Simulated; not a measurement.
# Phonons of Sn₂Ir under compression and expansion

Sn₂Ir, cubic, space group Fm3̄m (No. 225), with a = 6.346 Å. Phonons computed with PBEsol in the unnamed code at this volume V and at 0.97 and 1.03 V.

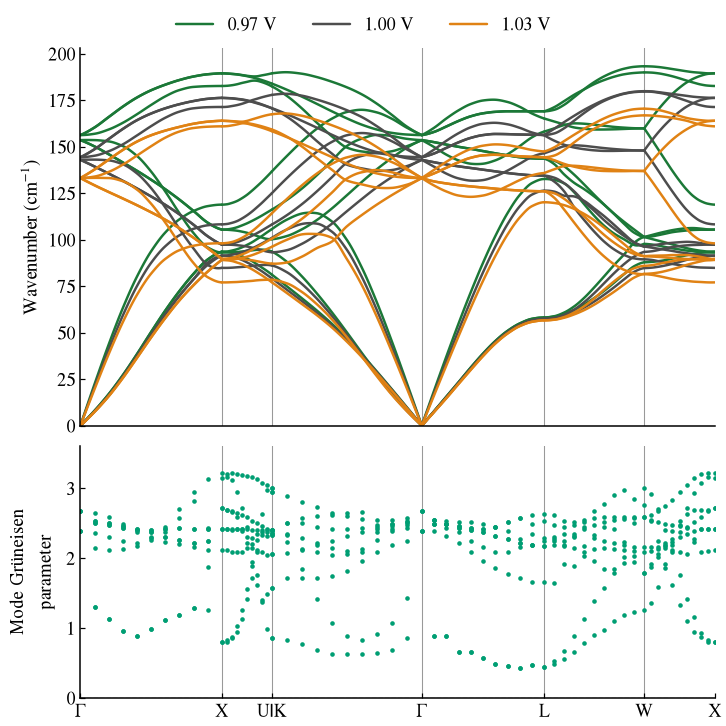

From 97 to 103 % of the volume the highest frequency goes from 193 cm⁻¹ to 170 cm⁻¹. Every branch softens as the crystal expands. The lower panel gives the mode Grüneisen parameters, −d ln ω / d ln V, one dot for each branch and wavevector. Their median on this path is 2.33.

Wall times in the study that this comes from, which may hold more runs than are used here (unnamed code, PBEsol, Sn2Ir, 3 atoms, cutoff 420 eV), all on 4 threads of Intel Xeon Platinum 8581C at 2.10GHz (Emerald Rapids), shared host:

| run | k-mesh | q-mesh | runs | wall time |
| --- | --- | --- | --- | --- |
| SCF | 6×6×6 | – | 1 | 1.3 s |
| cell relaxation | 12×12×12 | – | 2 | 4.6 to 4.7 s each |
| DFPT phonons | 12×12×12 | – | 1 | 14 s |
| DFPT phonons | 12×12×12 | 4×4×4 | 3 | 7 to 7.3 min each |
| SCF | 12×12×12 | – | 2 | 1.3 to 1.6 s each |
